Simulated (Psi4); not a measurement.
# SF2 (sulfur difluoride): PBE/def2-TZVP

Aim: the vertical singlet–triplet gap of SF2 (sulfur difluoride) at PBE/def2-TZVP, from 2 runs. 

The results are computed with Psi4 1.11.

1 further run of the same task is left out (set aside as unsound or not needed).

**What was measured.**

NIST CCCBDB quotes, for the gas: dipole moment 1.05 D.

How close the calculation comes is told below.

### Step 1. The system as given

SF2: 3 atoms, total charge 0, spin state singlet. SMILES: `FSF`. Geometry: relaxed at PBE0-D4/def2-TZVP.

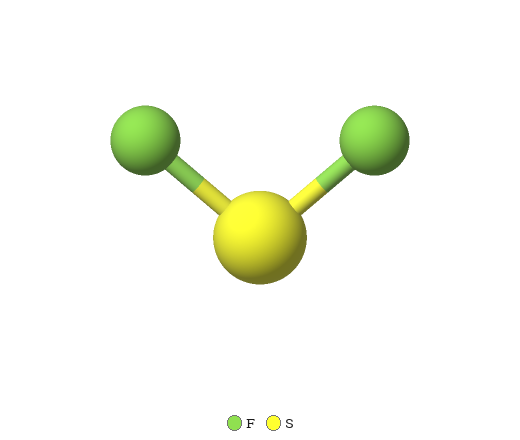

The structure, seen from a chosen angle (fluorine green, sulfur yellow).

### Step 2. A single-point energy at PBE/def2-TZVP

File f2s.inp:

```
memory 2200 MB

molecule {
  F      0.83174406     2.10978473     0.69050593
  S     -1.13759623     0.23910705    -0.59573616
  F      0.30583328    -2.34887288    -0.09476977
  units au
  symmetry c1
  no_reorient
  no_com
}

set basis def2-TZVP
set puream true
set e_convergence 1e-09
set d_convergence 1e-08
set scf_type pk
set dft_radial_points 99
set dft_spherical_points 590

e_tot, wfn = energy("pbe", return_wfn=True)
oeprop(wfn, "WIBERG_LOWDIN_INDICES", "QUADRUPOLE", "MAYER_INDICES")
print_variables()
```

Launch:

```bash
$ psi4 -i f2s.inp -o f2s.out -n 1
```

f2s.out:

```text
[...]
  Running in c1 symmetry.
[...]
  Nuclear repulsion =  113.601141045020313
[...]
  Multiplicity = 1
[...]
  Nalpha       = 17
  Nbeta        = 17
[...]
    Number of basis functions: 99
[...]
   @RKS iter   1:  -597.52643626478527   -6.89226e-02   4.96086e-03 DIIS/ADIIS
[...]
   @RKS iter  11:  -597.58069034250070   -2.27374e-13   9.67232e-10 DIIS
[...]
    Orbital Energies [Eh]
    ---------------------
    Doubly Occupied:
       1A    -88.169993     2A    -24.304691     3A    -24.304687
       4A     -7.784124     5A     -5.811235     6A     -5.806324
       7A     -5.789000     8A     -1.171387     9A     -1.131051
      10A     -0.673206    11A     -0.519083    12A     -0.470946
      13A     -0.448884    14A     -0.401074    15A     -0.393217
      16A     -0.385146    17A     -0.207733
[...]
  @RKS Final Energy:  -597.58069034250070
   => Energetics <=
    Nuclear Repulsion Energy =            113.6011410450203130
    One-Electron Energy =               -1053.9903235305803264
    Two-Electron Energy =                 389.0567947758415244
    DFT Exchange-Correlation Energy =     -46.2483026327822913
    Empirical Dispersion Energy =           0.0000000000000000
    VV10 Nonlocal Energy =                  0.0000000000000000
    Total Energy =                       -597.5806903425007022
[...]
 Multipole Moments:
 ------------------------------------------------------------------------------------
     Multipole            Electronic (a.u.)      Nuclear  (a.u.)        Total (a.u.)
 ------------------------------------------------------------------------------------
 L = 1.  Multiply by 2.5417464519 to convert [e a0] to [Debye]
 Dipole X            :          7.6533966           -7.9633436           -0.3099470
 Dipole Y            :         -1.6087822            1.6739194            0.0651372
 Dipole Z            :          4.0078383           -4.1701531           -0.1623148
 Magnitude           :                                                    0.3558878
 L = 2.  Multiply by 1.3450342976 to convert [e a0^2] to [Debye ang]
 Quadrupole XX       :        -43.7655431           27.7739925          -15.9915506
 Quadrupole XY       :         -5.1838776            4.9758203           -0.2080572
[...]
```

It took 17 s on 1 thread of Intel Xeon at 2.50GHz (Skylake/Cascade Lake), shared host; peak memory 0.78 GiB.

### Step 3. The triplet

File job.py:

```python
import psi4

psi4.set_memory(2200000000)
psi4.set_num_threads(1)
psi4.set_output_file('output.dat', False)

mol = psi4.geometry("""
0 3
F      0.440140     1.116450     0.365400
S     -0.601990     0.126530    -0.315250
F      0.161840    -1.242970    -0.050150
units angstrom
symmetry c1
no_reorient
no_com
""")

psi4.set_options({
    'basis': 'def2-TZVP',
    'reference': 'uks',
    'puream': True,
    'e_convergence': 1e-09,
    'd_convergence': 1e-08,
    'scf_type': 'pk',
    'dft_radial_points': 99,
    'dft_spherical_points': 590,
    'maxiter': 100,
})

e, wfn = psi4.energy('pbe', molecule=mol, return_wfn=True)
psi4.oeprop(wfn, 'LOWDIN_CHARGES', 'MULLIKEN_CHARGES', 'QUADRUPOLE')
print('E =', round(e, 9))
```

Launch:

```bash
$ python job.py
```

output.dat, cut to the lines that bear on the results:

```text
[...]
  Running in c1 symmetry.
[...]
  Nuclear repulsion =  113.601141047721853
[...]
  Multiplicity = 3
[...]
  Nalpha       = 18
  Nbeta        = 16
[...]
    Number of basis functions: 99
[...]
   @UKS iter   1:  -597.43372893043374    2.37848e-02   5.04006e-03 ADIIS/DIIS
[...]
   @UKS iter  12:  -597.49093793760051   -1.59162e-12   1.41968e-09 DIIS
[...]
   @S^2 Observed:                2.002751044E+00
[...]
  @UKS Final Energy:  -597.49093793760051
   => Energetics <=
    Nuclear Repulsion Energy =            113.6011410477218533
    One-Electron Energy =               -1053.6525105979944783
    Two-Electron Energy =                 388.8183731707048310
    DFT Exchange-Correlation Energy =     -46.2579415580326625
    Empirical Dispersion Energy =           0.0000000000000000
    VV10 Nonlocal Energy =                  0.0000000000000000
    Total Energy =                       -597.4909379376005063
[...]
 Multipole Moments:
 ------------------------------------------------------------------------------------
     Multipole            Electronic (a.u.)      Nuclear  (a.u.)        Total (a.u.)
 ------------------------------------------------------------------------------------
 L = 1.  Multiply by 2.5417464519 to convert [e a0] to [Debye]
 Dipole X            :          7.8222453           -7.9633437           -0.1410984
 Dipole Y            :         -1.6442722            1.6739194            0.0296472
 Dipole Z            :          4.0962613           -4.1701531           -0.0738918
 Magnitude           :                                                    0.1620115
 L = 2.  Multiply by 1.3450342976 to convert [e a0^2] to [Debye ang]
 Quadrupole XX       :        -44.3130879           27.7739925          -16.5390955
 Quadrupole XY       :         -5.1077772            4.9758204           -0.1319568
[...]
  Mulliken Charges: (a.u.)
   Center  Symbol    Alpha    Beta     Spin     Total
       1     F     4.62035  4.49647  0.12388 -0.11682
       2     S     8.75930  7.00706  1.75224  0.23364
       3     F     4.62035  4.49647  0.12388 -0.11682
   Total alpha = 18.00000, Total beta = 16.00000, Total charge =  0.00000
  Lowdin Charges: (a.u.)
   Center  Symbol    Alpha    Beta     Spin     Total
       1     F     4.65986  4.45679  0.20307 -0.11665
       2     S     8.68029  7.08643  1.59386  0.23329
       3     F     4.65985  4.45679  0.20307 -0.11664
[...]
```

Standard output:

```text
E = -597.490937938
```

Run time: 23 s. Hardware: 1 thread of Intel Xeon at 2.50GHz (Skylake/Cascade Lake), shared host; peak memory 0.78 GiB.

### Step 4. What came out

At PBE/def2-TZVP:

| quantity | value |
| --- | --- |
| singlet: total energy | -597.58069 Eh |
| singlet: dipole moment | 0.90 D |
| singlet: HOMO energy | -5.65 eV |
| singlet: LUMO energy | -2.75 eV |
| singlet: HOMO–LUMO gap | 2.90 eV |
| triplet: total energy | -597.49094 Eh |
| triplet: dipole moment | 0.41 D |
| triplet: HOMO energy (highest over α and β) | -3.27 eV |
| triplet: ⟨S²⟩ | 2.003 |
| vertical energy of the triplet above the singlet | 2.442 eV |

**Reading.** At this shape the triplet lies 2.44 eV (236 kJ/mol) above the singlet. At PBE/def2-TZVP: The measured dipole moment is 1.05 D (NIST CCCBDB); the computed value is 0.15 D (14 %) too low. Mulliken charges (triplet) run from -0.12 on F1 to +0.23 on S2.
